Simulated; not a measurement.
## Charge state 0 of V_Si in SiC (F-43m)

Aim: the structure, spin and electronic states of V_Si in SiC (F-43m) with charge 0. The model is a cell of 64 host atoms with 1 Si taken out.

Method: plane-wave PAW DFT, r2SCAN; relaxation and single points of a defect supercell.

**1. Starting point**

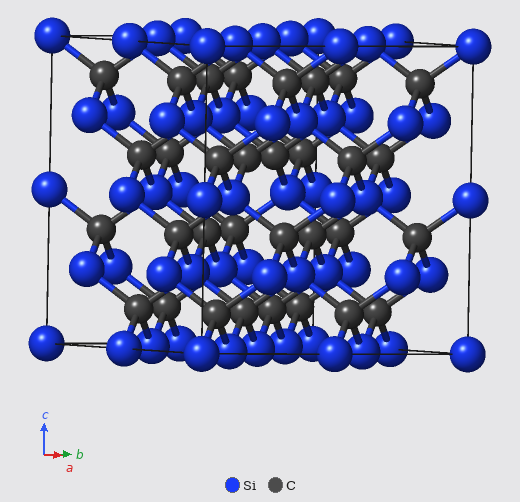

The cell as given, slightly off an axis (silicon blue, carbon dark grey). Bonds to atoms that aren't drawn are left out. Some periodic images of atoms are drawn too.

The cell holds 63 atoms: 31 Si and 32 C. Cell: a = 8.713 Å, b = 8.713 Å, c = 8.713 Å, α = 90.0°, β = 90.0°, γ = 90.0°. It derives from SiC (space group F-43m). Nearest the centre at fractional (0.500, 0.500, 0.500): C31 at 1.89 Å, C46 at 1.89 Å, C53 at 1.89 Å, C8 at 1.89 Å, Si27 at 3.08 Å, Si28 at 3.08 Å, Si19 at 3.08 Å, Si12 at 3.08 Å.

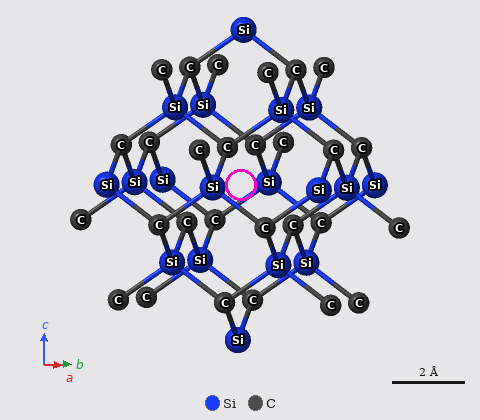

The atoms within 5 Å of the centre. A ring marks the centre wherever it is empty.

Coordinates:

```xyz
63
Lattice="8.7132 0.0000 0.0000 0.0000 0.0000 -8.7132 0.0000 8.7132 0.0000" Properties=species:S:1:pos:R:3 pbc="T T T"
Si    0.0000    0.0000    0.0000
Si    0.0000    2.1783   -2.1783
Si    2.1783    2.1783    0.0000
Si    2.1783    0.0000   -2.1783
C     1.0891    3.2674   -1.0891
C     1.0891    1.0891   -3.2674
C     3.2674    1.0891   -1.0891
C     3.2674    3.2674   -3.2674
Si    0.0000    4.3566    0.0000
Si    0.0000    6.5349   -2.1783
Si    2.1783    6.5349    0.0000
Si    2.1783    4.3566   -2.1783
C     1.0891    7.6240   -1.0891
C     1.0891    5.4457   -3.2674
C     3.2674    5.4457   -1.0891
C     3.2674    7.6240   -3.2674
Si    0.0000    0.0000   -4.3566
Si    0.0000    2.1783   -6.5349
Si    2.1783    2.1783   -4.3566
Si    2.1783    0.0000   -6.5349
C     1.0891    3.2674   -5.4457
C     1.0891    1.0891   -7.6240
C     3.2674    1.0891   -5.4457
C     3.2674    3.2674   -7.6240
Si    0.0000    4.3566   -4.3566
Si    0.0000    6.5349   -6.5349
Si    2.1783    6.5349   -4.3566
Si    2.1783    4.3566   -6.5349
C     1.0891    7.6240   -5.4457
C     1.0891    5.4457   -7.6240
C     3.2674    5.4457   -5.4457
C     3.2674    7.6240   -7.6240
Si    4.3566    0.0000    0.0000
Si    4.3566    2.1783   -2.1783
Si    6.5349    2.1783    0.0000
Si    6.5349    0.0000   -2.1783
C     5.4457    3.2674   -1.0891
C     5.4457    1.0891   -3.2674
C     7.6240    1.0891   -1.0891
C     7.6240    3.2674   -3.2674
Si    4.3566    4.3566    0.0000
Si    4.3566    6.5349   -2.1783
Si    6.5349    6.5349    0.0000
Si    6.5349    4.3566   -2.1783
C     5.4457    7.6240   -1.0891
C     5.4457    5.4457   -3.2674
C     7.6240    5.4457   -1.0891
C     7.6240    7.6240   -3.2674
Si    4.3566    0.0000   -4.3566
Si    4.3566    2.1783   -6.5349
Si    6.5349    2.1783   -4.3566
Si    6.5349    0.0000   -6.5349
C     5.4457    3.2674   -5.4457
C     5.4457    1.0891   -7.6240
C     7.6240    1.0891   -5.4457
C     7.6240    3.2674   -7.6240
Si    4.3566    6.5349   -6.5349
Si    6.5349    6.5349   -4.3566
Si    6.5349    4.3566   -6.5349
C     5.4457    7.6240   -5.4457
C     5.4457    5.4457   -7.6240
C     7.6240    5.4457   -5.4457
C     7.6240    7.6240   -7.6240
```

Screening for the image-charge correction: ε∞ = 7.06, ε0 = 10.43, computed on the host (DFPT, PBEsol, on the r2SCAN cell), and a cell off the functional's own equilibrium shifts the ionic part.

The cell's shortest repeat is 8.7 Å.

**2. Geometry, r2SCAN**

Each atom starts 0.05 Å or so off its site in a random direction: a symmetric start keeps its symmetry, and would miss off-centre moves and Jahn–Teller distortions. Forces are taken at one point at (¼, ¼, ¼).

Contents of q0.relax/input.yaml:

```yaml
crystal:
  lattice:
    - [4.35659249, 0.0, 0.0]
    - [0.0, 0.0, -4.35659249]
    - [0.0, 4.35659249, 0.0]
  atoms:
    - { symbol: Si, position: [0.0, 0.0, 0.0] }
    - { symbol: Si, position: [0.0, 0.5, 0.5] }
    - { symbol: Si, position: [0.5, 0.0, 0.5] }
    - { symbol: Si, position: [0.5, 0.5, 0.0] }
    - { symbol: C, position: [0.25, 0.25, 0.75] }
    - { symbol: C, position: [0.25, 0.75, 0.25] }
    - { symbol: C, position: [0.75, 0.25, 0.25] }
    - { symbol: C, position: [0.75, 0.75, 0.75] }
  supercell: [2, 2, 2]
  defects: [{ vacancy: 56 }]
basis:
  ecutwfc: 500
  xc_grid: 2
hamiltonian:
  xc: r2scan
  pseudopotentials: { kind: paw, paw: { folder: soft_1 } }
kpoints:
  mp_grid: { grid: [1, 1, 1], shift: [0.25, 0.25, 0.25] }
scf:
  occupations: { method: fixed }
  max_iter: 100
output:
  forces: true
  charged_corrections: { epsilon: 7.06, static_epsilon: 10.43 }
relax:
  f_tol: 0.02
  max_steps: 80
  random_displacement: { amplitude: 0.05, seed: 4995 }
checkpoint:
  write: "../q0.relax.run"
  compress: false
  write_wavefunctions: true
  write_every: 100000
```

Run with:

```sh
dft run input.yaml --threads 8 --pin off --max-ram 15073MiB --backend cpu --events-out ev --progress --plain --runs-dir out
```

Numbers of over 12 decimals in the logs are rounded to 6 here.

The program printed:

```text
[... repeated set-up lines and file paths are left out, and long positions are rounded to six places ...]
Engine: dft, aarch64-unknown-linux-gnu
Pseudopotentials: kind: paw
Pseudopotential: Si, paw, valence charge 4, recommended cutoff 500 eV (meta_gga), soft_1/Si.paw
Pseudopotential: C, paw, valence charge 4, recommended cutoff 500 eV (meta_gga), soft_1/C.paw
Functional definition: r2SCAN
  parameter k0 = 0.174
  parameter k1 = 0.065
  parameter a1 = 4.9479
  exchange = r2scan_x(k0 = k0, k1 = k1, a1 = a1)
  correlation = r2scan_c
Crystal: 63 atoms, lattice volume = 661.501 Å³
Basis set: ecut = 500 eV, 16831 PW (Γ), exchange–correlation on 128×128×128 points (8 copies of the dense FFT grid, shifted against one another)
Bands: 189, of which v1, the nominal top of the filled ones, is band 126 counted from 1 (125 counted from 0)
Symmetry: 1 space group operations
k-points: 1
Non-local potential: Si, projectors of the file, l = 0: 2, l = 1: 2, l = 2: 1
Non-local potential: C, projectors of the file, l = 0: 2, l = 1: 2, l = 2: 1
PAW form: soft (Blöchl's): semilocal exchange-correlation on the pseudo side does not see the compensation charge
PAW frozen core: Si, regenerated for the run's functional (the file was generated under x = pbe(κ = 0.804, μ = 0.219515), c = pbe(β = 0.066725))
PAW frozen core: C, regenerated for the run's functional (the file was generated under x = pbe(κ = 0.804, μ = 0.219515), c = pbe(β = 0.066725))
PAW one-centre angular grid: Si, 302 points (default); XC on 160 Gauss nodes
PAW one-centre angular grid: C, 302 points (default); XC on 219 of its mesh's 2255 points in the sphere
Initial density: superposition of atomic densities (chi_scale 0.1, normalization cell, long waves kept (reshape's long-wave potential 0.10 eV rms))
Initial wavefunctions: pseudopotential atomic-orbital guess
Functional: x = r2scan, c = r2scan; τ floored in thin density (d = 2e-4 eV/Å³)
SCF iter   1: F=—  HF=-27904.951180 eV  |F-HF|=—  |Δ(HF+E_count)|=         —  Δρ=1.31e-1  dr2=1.40e2  dr2_τ=1.56e1  ethr=3.10e-3  ⟨swp⟩=4.0  Hψ=655  notcnv=0  defer=61
preconditioner: auto → Resta (q_TF=auto, 2.323 Å⁻¹)  ε∞=3.9  [insulator: Δε(μ)=0.187 eV  Ē_g=13.370 eV  n_scr=146 (ndim 8)  ℏωp=22.9 eV  f_vac=0.000  ε∞_Penn≈3.9]
SCF iter   2: F=—  HF=-27872.342439 eV  |F-HF|=—  |Δ(HF+E_count)|=    3.26e1  Δρ=5.75e-2  dr2=2.79e1  dr2_τ=2.11e0  ethr=3.10e-3  ⟨swp⟩=4.0  Hψ=445  notcnv=0  defer=61
SCF iter   3: F=—  HF=-27875.465087 eV  |F-HF|=—  |Δ(HF+E_count)|=    3.12e0  Δρ=4.47e-2  dr2=2.43e1  dr2_τ=1.65e0  ethr=3.10e-3  ⟨swp⟩=4.0  Hψ=314  notcnv=0  defer=61
SCF iter   4: F=—  HF=-27872.287174 eV  |F-HF|=—  |Δ(HF+E_count)|=    3.18e0  Δρ=2.29e-2  dr2=5.23e0  dr2_τ=1.06e-1  ethr=3.10e-3  ⟨swp⟩=3.0  Hψ=296  notcnv=0  defer=61
SCF iter   5: F=—  HF=-27873.747899 eV  |F-HF|=—  |Δ(HF+E_count)|=    1.46e0  Δρ=2.92e-2  dr2=1.32e1  dr2_τ=4.32e-1  ethr=2.07e-3  ⟨swp⟩=3.0  Hψ=296  notcnv=0  defer=61  recentre
SCF iter   6: F=—  HF=-27872.897691 eV  |F-HF|=—  |Δ(HF+E_count)|=   8.50e-1  Δρ=2.71e-2  dr2=1.11e1  dr2_τ=2.71e-1  ethr=2.07e-3  ⟨swp⟩=3.0  Hψ=231  notcnv=0  defer=61
SCF iter   7: F=—  HF=-27872.235165 eV  |F-HF|=—  |Δ(HF+E_count)|=   6.63e-1  Δρ=2.20e-2  dr2=7.17e0  dr2_τ=3.86e-2  ethr=2.07e-3  ⟨swp⟩=2.0  Hψ=198  notcnv=0  defer=58
SCF iter   8: F=—  HF=-27872.119504 eV  |F-HF|=—  |Δ(HF+E_count)|=   1.16e-1  Δρ=1.18e-2  dr2=2.10e0  dr2_τ=8.23e-2  ethr=2.07e-3  ⟨swp⟩=2.0  Hψ=134  notcnv=0  defer=58
SCF iter   9: F=—  HF=-27872.091220 eV  |F-HF|=—  |Δ(HF+E_count)|=   2.83e-2  Δρ=1.08e-2  dr2=1.76e0  dr2_τ=9.18e-3  ethr=8.32e-4  ⟨swp⟩=1.0  Hψ=131  notcnv=0  defer=58
SCF iter  10: F=—  HF=-27872.018706 eV  |F-HF|=—  |Δ(HF+E_count)|=   7.25e-2  Δρ=8.86e-3  dr2=1.17e0  dr2_τ=1.24e-2  ethr=6.99e-4  ⟨swp⟩=1.0  Hψ=131  notcnv=0  defer=58
SCF iter  11: F=—  HF=-27871.981485 eV  |F-HF|=—  |Δ(HF+E_count)|=   3.72e-2  Δρ=1.07e-2  dr2=1.65e0  dr2_τ=4.03e-2  ethr=4.65e-4  ⟨swp⟩=2.0  Hψ=132  notcnv=0  defer=58
SCF iter  12: F=—  HF=-27871.971575 eV  |F-HF|=—  |Δ(HF+E_count)|=   9.91e-3  Δρ=5.67e-3  dr2=4.63e-1  dr2_τ=2.98e-2  ethr=4.65e-4  ⟨swp⟩=1.0  Hψ=197  notcnv=0  defer=58
SCF iter  13: F=—  HF=-27871.968779 eV  |F-HF|=—  |Δ(HF+E_count)|=   2.80e-3  Δρ=5.95e-3  dr2=5.17e-1  dr2_τ=2.67e-2  ethr=1.84e-4  ⟨swp⟩=2.0  Hψ=132  notcnv=0  defer=58
SCF iter  14: F=—  HF=-27871.967166 eV  |F-HF|=—  |Δ(HF+E_count)|=   1.61e-3  Δρ=1.31e-3  dr2=2.31e-2  dr2_τ=2.96e-3  ethr=1.84e-4  ⟨swp⟩=2.0  Hψ=133  notcnv=0  defer=58
SCF iter  15: F=—  HF=-27871.968131 eV  |F-HF|=—  |Δ(HF+E_count)|=   9.65e-4  Δρ=2.10e-3  dr2=6.38e-2  dr2_τ=1.42e-3  ethr=9.16e-6  ⟨swp⟩=2.0  Hψ=133  notcnv=0  defer=61
SCF iter  16: F=—  HF=-27871.967204 eV  |F-HF|=—  |Δ(HF+E_count)|=   9.27e-4  Δρ=4.97e-4  dr2=3.53e-3  dr2_τ=3.46e-4  ethr=9.16e-6  ⟨swp⟩=2.0  Hψ=133  notcnv=0  defer=58
SCF iter  17: F=—  HF=-27871.967508 eV  |F-HF|=—  |Δ(HF+E_count)|=   3.04e-4  Δρ=1.99e-4  dr2=5.51e-4  dr2_τ=1.06e-5  ethr=1.40e-6  ⟨swp⟩=1.0  Hψ=131  notcnv=0  defer=58
SCF iter  18: F=—  HF=-27871.967502 eV  |F-HF|=—  |Δ(HF+E_count)|=   5.39e-6  Δρ=1.15e-4  dr2=1.94e-4  dr2_τ=1.15e-6  ethr=2.19e-7  ⟨swp⟩=2.0  Hψ=134  notcnv=0  defer=58
SCF iter  19: F=—  HF=-27871.967497 eV  |F-HF|=—  |Δ(HF+E_count)|=   5.01e-6  Δρ=5.19e-5  dr2=4.11e-5  dr2_τ=4.44e-7  ethr=7.70e-8  ⟨swp⟩=2.0  Hψ=132  notcnv=0  defer=58
SCF iter  20: F=-27871.967493 eV  HF=-27871.967496 eV  |F-HF|=3.50e-6  |Δ(HF+E_count)|=   1.37e-6  Δρ=1.73e-5  dr2=4.29e-6  dr2_τ=9.63e-8  ethr=3.97e-9  ⟨swp⟩=4.0  Hψ=561  notcnv=0
SCF 1 converged in 20 iterations: F = -27871.967493 eV  dr2 = 4.29e-6
  greatest PAW one-centre occupation: 0.674 electrons in one spin orbital (limit 2), on the C atom at site 30 (counted from 0), in its partial waves of l = 0
relax step   1: F+E_penalty+E_count = -27871.96749253 eV  Δ(F+E_penalty+E_count) = +0.000e0 eV  max|allowed force component| = 2.578e0 eV/Å  Δτ_max = 0.0000 Å  (20 SCF iters, dr2 threshold 1.00e-5 eV, accepted)
[... the SCF cycles and remarks between the steps are left out from here to the last step ...]
relax step   2: F+E_penalty+E_count = -27874.20348556 eV  Δ(F+E_penalty+E_count) = -2.236e0 eV  max|allowed force component| = 1.335e0 eV/Å  Δτ_max = 0.1749 Å  (11 SCF iters, dr2 threshold 1.00e-4 eV, accepted)
relax step   3: F+E_penalty+E_count = -27874.92196602 eV  Δ(F+E_penalty+E_count) = -7.185e-1 eV  max|allowed force component| = 2.495e-1 eV/Å  Δτ_max = 0.0857 Å  (12 SCF iters, dr2 threshold 1.00e-4 eV, accepted)
relax step   4: F+E_penalty+E_count = -27874.70031921 eV  Δ(F+E_penalty+E_count) = +2.216e-1 eV  max|allowed force component| = 1.132e0 eV/Å  Δτ_max = 0.1713 Å  (18 SCF iters, dr2 threshold 3.89e-6 eV, rejected (line search))
relax step   5: F+E_penalty+E_count = -27874.93919588 eV  Δ(F+E_penalty+E_count) = -1.723e-2 eV  max|allowed force component| = 2.775e-2 eV/Å  Δτ_max = 0.0186 Å  (17 SCF iters, accepted)
SCF iter   1: F=—  HF=-27874.939746 eV  |F-HF|=—  |Δ(HF+E_count)|=         —  Δρ=1.19e-3  dr2=2.34e-2  dr2_τ=7.01e-4  ethr=3.41e-5  ⟨swp⟩=4.0  Hψ=245  notcnv=0  defer=61
SCF iter   2: F=—  HF=-27874.970468 eV  |F-HF|=—  |Δ(HF+E_count)|=   3.07e-2  Δρ=1.07e-2  dr2=1.98e0  dr2_τ=4.88e-2  ethr=9.28e-6  ⟨swp⟩=3.0  Hψ=295  notcnv=0  defer=61  recentre
SCF iter   3: F=—  HF=-27874.939266 eV  |F-HF|=—  |Δ(HF+E_count)|=   3.12e-2  Δρ=3.64e-4  dr2=1.99e-3  dr2_τ=5.57e-5  ethr=9.28e-6  ⟨swp⟩=3.0  Hψ=229  notcnv=0  defer=61
SCF iter   4: F=—  HF=-27874.939212 eV  |F-HF|=—  |Δ(HF+E_count)|=   5.39e-5  Δρ=1.66e-4  dr2=3.42e-4  dr2_τ=7.46e-6  ethr=7.88e-7  ⟨swp⟩=1.0  Hψ=131  notcnv=0  defer=59
SCF iter   5: F=—  HF=-27874.939287 eV  |F-HF|=—  |Δ(HF+E_count)|=   7.46e-5  Δρ=3.71e-4  dr2=2.23e-3  dr2_τ=8.91e-5  ethr=1.36e-7  ⟨swp⟩=2.0  Hψ=227  notcnv=0  defer=58  recentre
SCF iter   6: F=—  HF=-27874.939170 eV  |F-HF|=—  |Δ(HF+E_count)|=   1.17e-4  Δρ=9.76e-5  dr2=1.56e-4  dr2_τ=3.51e-6  ethr=1.36e-7  ⟨swp⟩=2.0  Hψ=135  notcnv=0  defer=58
SCF iter   7: F=—  HF=-27874.939172 eV  |F-HF|=—  |Δ(HF+E_count)|=   2.13e-6  Δρ=3.15e-5  dr2=1.46e-5  dr2_τ=7.65e-8  ethr=6.19e-8  ⟨swp⟩=1.0  Hψ=131  notcnv=0  defer=58
SCF iter   8: F=—  HF=-27874.939507 eV  |F-HF|=—  |Δ(HF+E_count)|=   3.36e-4  Δρ=9.38e-6  dr2=1.08e-6  dr2_τ=1.61e-8  ethr=5.80e-9  ⟨swp⟩=1.0  Hψ=131  notcnv=0  defer=58
SCF iter   9: F=—  HF=-27874.939507 eV  |F-HF|=—  |Δ(HF+E_count)|=   6.39e-9  Δρ=4.17e-6  dr2=2.54e-7  dr2_τ=9.71e-9  ethr=4.29e-10  ⟨swp⟩=2.0  Hψ=203  notcnv=0  defer=58
SCF iter  10: F=-27874.939507 eV  HF=-27874.939507 eV  |F-HF|=7.80e-9  |Δ(HF+E_count)|=   4.97e-9  Δρ=1.01e-6  dr2=1.13e-8  dr2_τ=3.66e-10  ethr=3.97e-11  ⟨swp⟩=4.0  Hψ=539  notcnv=0
SCF 6 converged in 10 iterations: F = -27874.939507 eV  dr2 = 1.13e-8
relax step   6: F+E_penalty+E_count = -27874.93950730 eV  Δ(F+E_penalty+E_count) = -3.114e-4 eV  max|allowed force component| = 1.057e-2 eV/Å  Δτ_max = 0.0021 Å  (10 SCF iters, accepted)
NSCF: frozen V_eff on 1 k-points
the band table was solved once a step of the walk had ended and its energy, with any forces and stress, was formed, with the checks that follow a solve (1074 applications of the Hamiltonian). They found nothing against the state; [...]
iter 1 solved again at ethr=4.31e-12 eV; its pass at ethr=3.10e-3 eV (dr2=1.09e-8 eV) is discarded
SCF iter   1: F=—  HF=-27874.939507 eV  |F-HF|=—  |Δ(HF+E_count)|=         —  Δρ=1.01e-6  dr2=1.13e-8  dr2_τ=3.66e-10  ethr=4.31e-12  ⟨swp⟩=1.0  Hψ=527  notcnv=0
SCF iter   2: F=—  HF=-27874.939507 eV  |F-HF|=—  |Δ(HF+E_count)|=   6.11e-9  Δρ=3.43e-6  dr2=2.03e-7  dr2_τ=6.21e-9  ethr=4.31e-12  ⟨swp⟩=3.0  Hψ=423  notcnv=0  recentre
SCF iter   3: F=-27874.939507 eV  HF=-27874.939507 eV  |F-HF|=1.11e-8  |Δ(HF+E_count)|=   5.98e-9  Δρ=1.01e-6  dr2=1.42e-8  dr2_τ=4.21e-10  ethr=4.31e-12  ⟨swp⟩=2.0  Hψ=443  notcnv=0
SCF 7 converged in 3 iterations: F = -27874.939507 eV  dr2 = 1.42e-8
NSCF: frozen V_eff on 1 k-points
the band table was solved once a step of the walk had ended and its energy, with any forces and stress, was formed, with the checks that follow a solve (666 applications of the Hamiltonian). They found nothing against the state; [...]
SCF converged after 3 iterations
Free energy (F): -27874.939507 eV
Harris-Foulkes:  -27874.939507 eV  (|F-HF|=1.11e-8)
Internal energy: -27874.939507 eV  (E = F + TS)
E sigma→0 (E₀):  -27874.939507 eV
Fermi energy:    9.724004 eV
--- Per-component energies (eV) ---
  E_band       = 721.327156
  E_kinetic    = 4222.256039
  E_local      = -3262.012002  (includes V_loc(G=0)·N_el)
  E_nonlocal   = 1391.924217
  E_hartree    = 1100.996433
  E_xc         = -3185.692121
  E_vxc        = -3708.431992  (∫ρ·V_xc dr)
  E_paw        = -19318.679454  (= ΣΔE_a)
  E_vpaw       = -297.768082  (= ΣTr[D̂ρ^β])
  E_aug_tail   = 0.000451  (compensation charges beyond the density's cutoff)
  E_vtau       = 173.365768  (kinetic-family band-sum trace: ∫τ·v_τ [+ j·A + Jᵃ·Aᵃ] dr)
  E_ewald      = -8820.570879
  E_core_change = -3.162190  (= ΣΔE_core)
  E_smearing   = -0.000000  (= −TS)
  E_closure    = -0.000000  (closes the sum)
  Σ components = -27874.939507   (vs F -27874.939507, Δ=0.00e0)
--- Forces (eV/Å), atoms counted from 1 ---
  atom   1  Si    -0.00036571    -0.00138715    -0.00005107
  atom   2  Si     0.00086301     0.00249003     0.00034892
  [... 5 atoms left out ...]
  atom   8  C     -0.00103180    -0.00022930    -0.00640617
  [... 3 atoms left out ...]
  atom  12  Si     0.00489989    -0.00708256    -0.00154434
  [... 6 atoms left out ...]
  atom  19  Si     0.00632418     0.00425172     0.00863173
  [... 7 atoms left out ...]
  atom  27  Si    -0.00224086    -0.00048925     0.00493609
  atom  28  Si     0.00112530    -0.00028293     0.00309202
  [... 2 atoms left out ...]
  atom  31  C      0.00083251     0.00045474    -0.00110342
  [... 12 atoms left out ...]
  atom  44  Si    -0.00216264    -0.00098124    -0.00378677
  [... 1 atom left out ...]
  atom  46  C      0.00388711     0.00368503     0.00067219
  [... 3 atoms left out ...]
  atom  50  Si     0.00806902     0.00084930     0.00652175
  [... 2 atoms left out ...]
  atom  53  C     -0.00430347     0.00149465     0.00671423
  [... 10 atoms left out ...]
  max |Σ_I F_I| component: 7.39e-3 eV/Å
--- Band table (eV) ---
  k-point 0: bands = ["-6.8237", "-6.0551", "-6.0500", "-5.8786", [... 181 left out ...] "17.6340", "17.7623", "17.7838", "17.7981"]
--- Relaxed structure (6 steps of the walk, 5 accepted, 0 SCFs on fresh bases) ---
  F+E_penalty+E_count = -27874.93950730 eV   max|allowed force component| = 1.057e-2 eV/Å
  atoms:
    - { symbol: Si, position: [-0.000579, -0.000523, -0.000201] }
    - { symbol: Si, position: [0.000364, 0.249234, 0.249262] }
    [... 5 atoms left out ...]
    - { symbol: C, position: [0.366324, 0.360016, 0.366671] }
    [... 3 atoms left out ...]
    - { symbol: Si, position: [0.251620, 0.249498, 0.498671] }
    [... 6 atoms left out ...]
    - { symbol: Si, position: [0.252706, 0.496420, 0.253085] }
    [... 7 atoms left out ...]
    - { symbol: Si, position: [0.250964, 0.496755, 0.748487] }
    - { symbol: Si, position: [0.249837, 0.749627, 0.497285] }
    [... 2 atoms left out ...]
    - { symbol: C, position: [0.362724, 0.641073, 0.639915] }
    [... 12 atoms left out ...]
    - { symbol: Si, position: [0.747484, 0.248829, 0.495353] }
    [... 1 atom left out ...]
    - { symbol: C, position: [0.632433, 0.361408, 0.632789] }
    [... 3 atoms left out ...]
    - { symbol: Si, position: [0.496862, 0.749657, 0.250193] }
    [... 2 atoms left out ...]
    - { symbol: C, position: [0.639637, 0.641152, 0.362985] }
    [... 10 atoms left out ...]
```

The job ended after 94 s (8 threads of Arm Neoverse N1, shared host; peak memory 1.3 GiB; 11 min of CPU time).

(Part 1 of 2 ends here.)

[Logs are printed without paths, hosts, clocks, repeated set-up lines and the standing remarks that a program may print on its own settings, such as how far it seeks lower states.]

[Hosts, paths, dates, database ids (printed as entryN), source tags and the programs' standing remarks are cut or masked in the printed files.]

[A defect's name tells the site on which it was built; relaxed atoms can leave that site.]

[For some hosts the program warned that the k-mesh of the response run may be too coarse for force constants and the static dielectric constant; such warnings are not shown here.]
